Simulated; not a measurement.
# Run report: LiGdSe2, single-point calculation

The run: single-point calculation of LiGdSe2 (4 atoms in the cell). Method and program: DFT, PBEsol, all-electron LAPW, Ueff = 3 eV on Gd f, spin-polarised.

The structure derives from a Materials Project entry. Some settings of this run were made unusual or wrong on purpose.

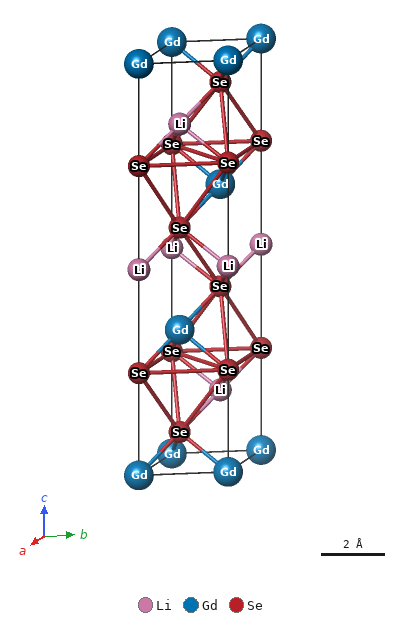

*The structure as given in the input (ball-and-stick view of the cell 3 times as large as that of the calculation, set on its symmetry axes, seen slightly off an axis). An atom can appear more than once, as a periodic image.*

**Outcome**

| quantity | value |
| --- | --- |
| outcome | converged |
| space group (tolerance 0.01 Å) | R-3m (166) |
| electrons in bands (core shells apart) | 87 |
| free energy | −438924.4206 eV |
| Fermi energy | 34.665 eV |
| net moment of the cell | 6.07 μB |
| integrated absolute moment | 6.42 μB |
| pressure | 441.24 GPa |
| largest force (length of the vector) | 19.278 eV/Å |
| hardware | 2 threads of Intel Xeon (Sapphire Rapids), 32 GiB of memory available, shared host |
| wall time | 54 s (CPU time 1.8 min) |
| peak memory | 1.1 GiB |

**What went wrong**

This input holds a deliberate fault: a lattice far too small (`crystal.lattice`). The atoms are squeezed together and the pressure is enormous. The program still converged, but the numbers can't be taken as results for the intended system.

**The input**
```yaml
crystal:
  lattice:
    - [1.43621819, 0.82920096, 4.5239559]
    - [-1.43621819, 0.82920096, 4.5239559]
    - [0.0, -1.65840191, 4.5239559]
  atoms:
    - { symbol: Li, position: [0.5, 0.5, 0.5] }
    - { symbol: Gd, position: [0.0, 0.0, 0.0], spin: 7.0 }
    - { symbol: Se, position: [0.75164702, 0.75164702, 0.75164702] }
    - { symbol: Se, position: [0.24835298, 0.24835298, 0.24835298] }
magnetization:
  spin_polarized: true
kpoints:
  mp_grid: { grid: [6, 6, 6] }
scf:
  occupations: { method: fermi_dirac, width: 0.05 }
  max_iter: 50
hamiltonian:
  xc: pbesol
  pseudopotentials: { kind: all_electron, lapw: { basis_error: 0.001 } }
  hubbard: { sites: [{ species: Gd, l: f, u_eff: 3 }] }
output:
  forces: true
  stress: true
  eigenvalues: true
  populations: true
```

Launched with:
```bash
dft run input.yaml --threads 2 --pin off --max-ram 6144MiB --backend cpu --events-out ev --progress --plain --runs-dir out
```

**Output**
```
Li: projections on atomic orbitals take those of the free atom 1s2 2s1, of charge +0.00 (hamiltonian.pseudopotentials.projection_atoms)
Gd: projections on atomic orbitals take those of the free atom 1s2 2s2 2p6 3s2 3p6 3d10 4s2 4p6 4d10 4f7 5s2 5p6 5d1 6s2, of charge +0.00 (hamiltonian.pseudopotentials.projection_atoms)
Se: projections on atomic orbitals take those of the free atom 1s2 2s2 2p6 3s2 3p6 3d10 4s2 4p4, of charge +0.00 (hamiltonian.pseudopotentials.projection_atoms)
LAPW: plane waves up to 12.160 Å⁻¹, error target 1.0e-3 eV per atom; small_component_spin mean_spin; Li in spheres of 1.036 Å, 3 of its electrons in bands, Dirac shells []; Se in spheres of 0.959 Å, 24 of its electrons in bands, Dirac shells []; Gd in spheres of 1.061 Å, 36 of its electrons in bands, Dirac shells [] (how accurate: hamiltonian.pseudopotentials.lapw.basis_error, Limitations)
Engine: dft, x86_64-unknown-linux-gnu
Pseudopotentials: kind: all_electron
Pseudopotential: Li, LAPW, valence charge 3, lapw/all_electron/scalar/gaussian/Li, Koelling and Harmon's equation, gaussian nucleus
Pseudopotential: Gd, LAPW, valence charge 36, lapw/all_electron/scalar/gaussian/Gd, Koelling and Harmon's equation, gaussian nucleus
Pseudopotential: Se, LAPW, valence charge 24, lapw/all_electron/scalar/gaussian/Se, Koelling and Harmon's equation, gaussian nucleus
Functional definition: PBEsol
  exchange = pbesol_x
  correlation = pbesol_c
Crystal: 4 atoms, lattice volume = 32.326 Å³
Basis set: ecut = 563.3876200394644 eV, 1001 PW (Γ), FFT grids on a1−a3, a2−a3, a3, exchange–correlation at level 2
Bands: 57, of which v1, the nominal top of the filled ones, is band 44 counted from 1 (43 counted from 0)
Symmetry: 12 space group operations
Space group: R-3m (ITA 166), of the structure as read, at distance tolerance 3.2e-5 Å
Magnetic group: BNS 166.97 (UNI 1327), of the structure as read, at distance tolerance 3.2e-5 Å
k-points: 32 of 216
Non-local potential: Li, projectors of the file, none
Non-local potential: Gd, projectors of the file, none
Non-local potential: Se, projectors of the file, none
Initial density: superposition of atomic densities (chi_scale 0.1, normalization cell, long waves kept (reshape's long-wave potential 0.00 eV rms))
Starting moments: Σ|m| = 7 μB on 1 of 4 sites
Initial wavefunctions: plane waves of lowest kinetic energy (no species holds an atomic orbital)
Functional: x = pbesol(κ = 0.804, μ = 0.12345679012345678), c = pbesol(β = 0.046)
iter 1 solved again at ethr=7.80e-3 eV; its pass at ethr=1.00e-1 eV (dr2=6.78e0 eV) is discarded
SCF iter   1: F=—  HF=-438925.615983 eV  |F-HF|=—  |Δ(HF+E_count)|=         —  Δρ=6.07e-2 (↑3.21e-2 ↓6.07e-2)  dr2=6.78e0  dr2_m=2.85e-1  M=5.925 μB ∫|m|=6.324 μB  β_m=0.30  ethr=7.80e-3  ⟨swp⟩=2.0  Hψ=23543  notcnv=0
Mixer restart at iter 1: flushing history
preconditioner: auto → Kerker (q_TF=auto, 3.218 Å⁻¹)  [metal: Δε(μ)=0.054 eV  Ē_g=18.928 eV  σ=0.050 eV  W_gap=0.26  n_scr=22 (ndim 8)  ℏωp=35.2 eV  f_vac=0.000  D(μ)=1.76/eV (n_scr^D=22)]
spin=Collinear: Kerker preconditioning applied to the charge; magnetization (m = ρ↑ − ρ↓) channel mixes plain (no charge-response kernel on spin).
SCF iter   2: F=—  HF=-438925.167046 eV  |F-HF|=—  |Δ(HF+E_count)|=   4.49e-1  Δρ=4.67e-2 (↑2.54e-2 ↓4.67e-2)  dr2=4.37e0  dr2_m=1.60e-1  M=5.871 μB ∫|m|=6.294 μB  β_m=0.65  ethr=7.80e-3  ⟨swp⟩=2.0  Hψ=10646  notcnv=0
iter 3 solved again at ethr=3.19e-4 eV; its pass at ethr=5.02e-3 eV (dr2=2.78e-1 eV) is discarded
SCF iter   3: F=—  HF=-438924.428003 eV  |F-HF|=—  |Δ(HF+E_count)|=   7.39e-1  Δρ=8.43e-3 (↑8.43e-3 ↓6.85e-3)  dr2=2.78e-1  dr2_m=1.02e-3  M=5.830 μB ∫|m|=6.256 μB  β_m=0.70  ethr=3.19e-4  ⟨swp⟩=2.0  Hψ=18238  notcnv=0
SCF iter   4: F=—  HF=-438924.389302 eV  |F-HF|=—  |Δ(HF+E_count)|=         —  Δρ=5.17e-3 (↑5.17e-3 ↓4.72e-3)  dr2=7.20e-2  dr2_m=1.01e-3  M=5.886 μB ∫|m|=6.285 μB  β_m=0.82  ethr=3.19e-4  ⟨swp⟩=2.0  Hψ=10650  notcnv=0
the basis was enlarged: its passes take 2.0 MiB over the memory plan, 2 of 2 planned eigensolver slots
SCF iter   5: F=—  HF=-438924.419704 eV  |F-HF|=—  |Δ(HF+E_count)|=   3.04e-2  Δρ=2.99e-3 (↑2.99e-3 ↓1.79e-3)  dr2=5.06e-3  dr2_m=1.19e-3  M=6.002 μB ∫|m|=6.366 μB  β_m=0.79  ethr=8.27e-5  ⟨swp⟩=2.0  Hψ=10649  notcnv=0
SCF iter   6: F=—  HF=-438924.412561 eV  |F-HF|=—  |Δ(HF+E_count)|=   7.14e-3  Δρ=1.39e-3 (↑1.13e-3 ↓1.39e-3)  dr2=2.32e-3  dr2_m=3.18e-5  M=6.007 μB ∫|m|=6.371 μB  β_m=0.65  ethr=5.81e-6  ⟨swp⟩=2.9  Hψ=10386  notcnv=0
SCF iter   7: F=—  HF=-438924.417402 eV  |F-HF|=—  |Δ(HF+E_count)|=   4.84e-3  Δρ=8.81e-4 (↑4.71e-4 ↓8.81e-4)  dr2=5.48e-4  dr2_m=3.92e-5  M=6.040 μB ∫|m|=6.395 μB  β_m=0.82  ethr=2.66e-6  ⟨swp⟩=3.0  Hψ=10166  notcnv=0
SCF iter   8: F=—  HF=-438924.420194 eV  |F-HF|=—  |Δ(HF+E_count)|=   2.79e-3  Δρ=3.46e-4 (↑2.27e-4 ↓3.46e-4)  dr2=1.42e-4  dr2_m=2.78e-6  M=6.062 μB ∫|m|=6.414 μB  β_m=0.91  ethr=6.30e-7  ⟨swp⟩=3.0  Hψ=10156  notcnv=0
SCF iter   9: F=—  HF=-438924.420578 eV  |F-HF|=—  |Δ(HF+E_count)|=   3.84e-4  Δρ=8.19e-5 (↑5.96e-5 ↓8.19e-5)  dr2=6.82e-6  dr2_m=2.55e-7  M=6.071 μB ∫|m|=6.422 μB  β_m=0.96  ethr=1.63e-7  ⟨swp⟩=2.9  Hψ=10118  notcnv=0
SCF iter  10: F=—  HF=-438924.420591 eV  |F-HF|=—  |Δ(HF+E_count)|=   1.29e-5  Δρ=1.46e-5 (↑1.32e-5 ↓1.46e-5)  dr2=1.86e-7  dr2_m=1.47e-9  M=6.073 μB ∫|m|=6.424 μB  β_m=0.95  ethr=7.84e-9  ⟨swp⟩=3.0  Hψ=10178  notcnv=0
SCF iter  11: F=—  HF=-438924.420591 eV  |F-HF|=—  |Δ(HF+E_count)|=   6.97e-8  Δρ=4.85e-6 (↑4.54e-6 ↓4.85e-6)  dr2=2.39e-8  dr2_m=1.04e-10  M=6.073 μB ∫|m|=6.424 μB  β_m=0.98  ethr=2.14e-10  ⟨swp⟩=2.0  Hψ=9793  notcnv=0
SCF iter  12: F=-438924.420591 eV  HF=-438924.420591 eV  |F-HF|=8.15e-10  |Δ(HF+E_count)|=   3.49e-9  Δρ=1.12e-6 (↑1.12e-6 ↓9.86e-7)  dr2=1.42e-9  dr2_m=1.69e-11  M=6.073 μB ∫|m|=6.424 μB  ethr=2.75e-11  ⟨swp⟩=2.0  Hψ=9792  notcnv=0
SCF 1 converged in 12 iterations: F = -438924.420591 eV  dr2 = 1.42e-9
```

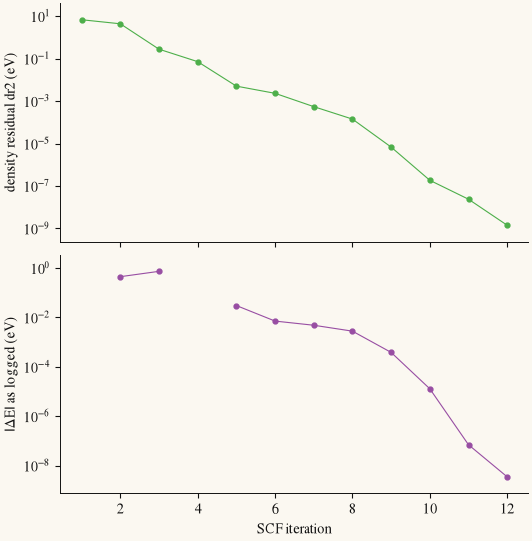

*Convergence of the self-consistent field: density residual dr2 and size of the energy change against the SCF iteration.*

The residual falls at every step.

```
SCF converged after 12 iterations
Magnetization: 6.0732 μB (46.5366 up, 40.4634 down)
Absolute magnetization: 6.4239 μB (∫|ρ↑−ρ↓|)
Spin contamination: 0.2950 ħ² per cell (⟨S²⟩ above its minimum at these occupations)
Per-site moments (μB) at R_I (Å): [(-0.020240500462700206, 1.0355526765619474), (6.077394853814827, 1.0607402601009055), (-0.0482016408923851, 0.9592832099475734), (-0.0482016408923851, 0.9592832099475734)]
Free energy (F): -438924.420591 eV
Harris-Foulkes:  -438924.420591 eV  (|F-HF|=8.15e-10)
Internal energy: -438924.406531 eV  (E = F + TS)
E sigma→0 (E₀):  -438924.413561 eV
Entropy (-TS):   -0.014060 eV (-3.515 meV/atom)
Fermi energy:    34.665492 eV
--- Per-component energies (eV) ---
  E_band       = -4821.260578
  E_kinetic    = 468952.035395
  E_xc         = -11498.783173
  E_hubbard    = 1.215646  (on-site DFT+U / exact-exchange correction)
  E_vhub       = -8.746185  (the Hubbard potential's part of the band-sum identity)
  E_electrostatic = -896378.874399  (all electrons and nuclei)
  E_smearing   = -0.014060  (= −TS)
  E_closure    = 0.000000  (closes the sum)
  E_atoms      = -438929.574816  (free atoms, spherical and without spin; not in F)
  Σ components = -438924.420591   (vs F -438924.420591, Δ=0.00e0)
  Basis errors (estimates in eV, not in F): energy 2.7e-4 per atom: plane waves 2.3e-4 (1.3e-4 summed), levels above the bands 5.1e-124, relativity 4.8e-8, radial functions 3.6e-5, core shells 1.0e-9; eigenvalues (radial functions only) 1.4e-6; not estimated: angular momenta, meshes, grids; target (lapw.basis_error) 1.0e-3; muffin-tin radii Li 1.036 Å, Se 0.959 Å, Gd 1.061 Å
--- Forces (eV/Å), atoms counted from 1 ---
  atom   1  Li     0.00000000     0.00000000     0.00000000
  atom   2  Gd    -0.00000000     0.00000000     0.00000000
  atom   3  Se     0.00000000     0.00000001    19.27823821
  atom   4  Se    -0.00000000    -0.00000001   -19.27823821
  max |Σ_I F_I| component: 3.55e-15 eV/Å
--- Stress (GPa, compression-positive) ---
      457.348508       0.000000       0.000000
        0.000000     457.348508      -0.000000
        0.000000      -0.000000     409.024350
  P = ⅓ Tr σ = 441.2405 GPa (4412.405 kbar)
--- Band table (eV; the first three rows and the last of 64) ---
  k-point 0 ↑: bands = ["-328.1696", "-235.3413", "-235.3098", "-235.3098", "-175.1127", "-175.1120", "-114.8317", "-114.8313", "-114.7897", "-114.7897", "-114.7896", "-114.7896", "-107.0447", "-107.0447", "-107.0317", "-106.9785", "-106.9785", "-15.4455", "-15.4455", "-15.4272", "-15.4272", "-15.3688", "-15.3687", "-15.3385", "-15.3385", "-15.3163", "-15.3163", "-12.5852", "-11.4821", "7.6617", "12.3169", "12.3169", "16.4138", "24.1583", "24.3709", "27.7843", "27.7843", "27.8978", "28.6304", "28.6304", "29.4051", "29.8139", "29.8139", "30.2337", "34.7713", "34.7713", "36.0969", "36.0969", "37.1508", "37.4836", "41.3117", "42.4813", "42.4813", "43.6700", "43.6700", "44.8102", "47.0612"]
  k-point 1 ↑: bands = ["-328.1696", "-235.3413", "-235.3098", "-235.3098", "-175.1125", "-175.1122", "-114.8317", "-114.8312", "-114.7898", "-114.7897", "-114.7897", "-114.7897", "-107.0447", "-107.0447", "-107.0316", "-106.9785", "-106.9785", "-15.5091", "-15.4443", "-15.4362", "-15.4252", "-15.3649", "-15.3637", "-15.3387", "-15.3313", "-15.3196", "-15.3131", "-12.5442", "-11.1838", "8.0927", "10.2194", "11.9387", "17.4353", "22.5204", "25.3944", "27.5158", "27.8178", "28.2027", "29.0072", "29.2121", "29.5796", "29.7417", "29.7429", "30.3873", "32.7171", "33.1882", "35.2628", "36.1466", "39.2137", "39.3419", "40.7773", "40.7984", "42.4153", "46.1018", "46.4487", "47.2483", "47.8883"]
  k-point 2 ↑: bands = ["-328.1696", "-235.3413", "-235.3099", "-235.3098", "-175.1126", "-175.1121", "-114.8316", "-114.8313", "-114.7899", "-114.7898", "-114.7897", "-114.7897", "-107.0447", "-107.0445", "-107.0315", "-106.9786", "-106.9783", "-15.6111", "-15.4661", "-15.4436", "-15.4211", "-15.3589", "-15.3564", "-15.3364", "-15.3248", "-15.3157", "-15.3064", "-12.4616", "-10.5489", "7.3572", "9.2393", "11.2668", "17.7189", "21.1726", "25.0235", "26.9628", "27.4845", "28.3731", "29.3346", "29.5325", "29.5734", "29.7395", "30.0118", "30.0827", "31.7600", "33.5603", "34.9816", "35.6328", "39.7707", "40.7882", "41.5311", "42.3407", "45.2098", "46.8888", "48.1306", "49.2936", "50.4939"]
  k-point 31 ↓: bands = ["-322.9453", "-230.1406", "-230.1320", "-230.1320", "-175.1213", "-175.1207", "-114.8391", "-114.8389", "-114.8025", "-114.8025", "-114.8021", "-114.8021", "-101.9520", "-101.9520", "-101.8532", "-101.8420", "-101.8420", "-15.4540", "-15.4540", "-15.4384", "-15.4384", "-15.3836", "-15.3822", "-15.3479", "-15.3479", "-15.3474", "-15.3474", "-12.5562", "-9.2050", "8.5088", "14.2215", "14.2215", "19.0473", "21.1627", "27.0800", "28.3350", "28.3350", "29.9793", "32.5212", "32.5212", "35.0915", "35.7100", "35.7100", "36.7243", "36.7243", "37.5624", "38.8620", "38.8692", "38.8692", "39.5804", "40.5537", "40.5537", "42.4461", "44.8034", "45.6574", "45.6574", "52.2589"]
Occupation matrices written to [file]
--- Löwdin populations: 4 sites ---
  site symbol       q [e]    m [muB]
     0     Li      2.2636    -0.0018
     1     Gd     66.0262     6.3181
     2     Se     33.1331    -0.1091
     3     Se     33.1331    -0.1091
  spilling = 0.003290 (of n_electrons = 135.000000)
```

**File populations.tsv**
```
# site	symbol	l	j	q_up	q_dn
# orbitals = lowdin
# n_electrons = 135.000000
# spilling = 0.003290
# projection_atom_Li: 1s2 2s1
# projection_atom_Gd: 1s2 2s2 2p6 3s2 3p6 3d10 4s2 4p6 4d10 4f7 5s2 5p6 5d1 6s2
# projection_atom_Se: 1s2 2s2 2p6 3s2 3p6 3d10 4s2 4p4
0	Li	0_1S	-	0.975021	0.974951
0	Li	0_2S	-	0.155881	0.157706
1	Gd	0_1S	-	0.999999	0.999999
1	Gd	0_2S	-	0.999952	0.999951
1	Gd	0_3S	-	0.999378	0.999361
1	Gd	0_4S	-	0.993425	0.993287
1	Gd	0_5S	-	0.899894	0.900785
1	Gd	0_6S	-	0.236069	0.226243
1	Gd	1_2P	-	3.000000	3.000000
1	Gd	1_3P	-	2.999982	2.999987
1	Gd	1_4P	-	2.999100	2.999186
1	Gd	1_5P	-	2.847724	2.826079
1	Gd	2_3D	-	4.999995	4.999999
1	Gd	2_4D	-	4.999241	4.999448
1	Gd	2_5D	-	2.418436	2.237003
1	Gd	3_4F	-	6.778923	0.672737
2	Se	0_1S	-	0.999975	0.999974
2	Se	0_2S	-	0.998800	0.998771
2	Se	0_3S	-	0.977455	0.976906
2	Se	0_4S	-	0.685890	0.685092
2	Se	1_2P	-	2.999979	2.999978
2	Se	1_3P	-	2.995143	2.994965
2	Se	1_4P	-	1.857539	1.969018
2	Se	2_3D	-	4.997227	4.996363
3	Se	0_1S	-	0.999975	0.999974
3	Se	0_2S	-	0.998800	0.998771
3	Se	0_3S	-	0.977455	0.976906
3	Se	0_4S	-	0.685890	0.685092
3	Se	1_2P	-	2.999979	2.999978
3	Se	1_3P	-	2.995143	2.994965
3	Se	1_4P	-	1.857539	1.969018
3	Se	2_3D	-	4.997227	4.996363
```
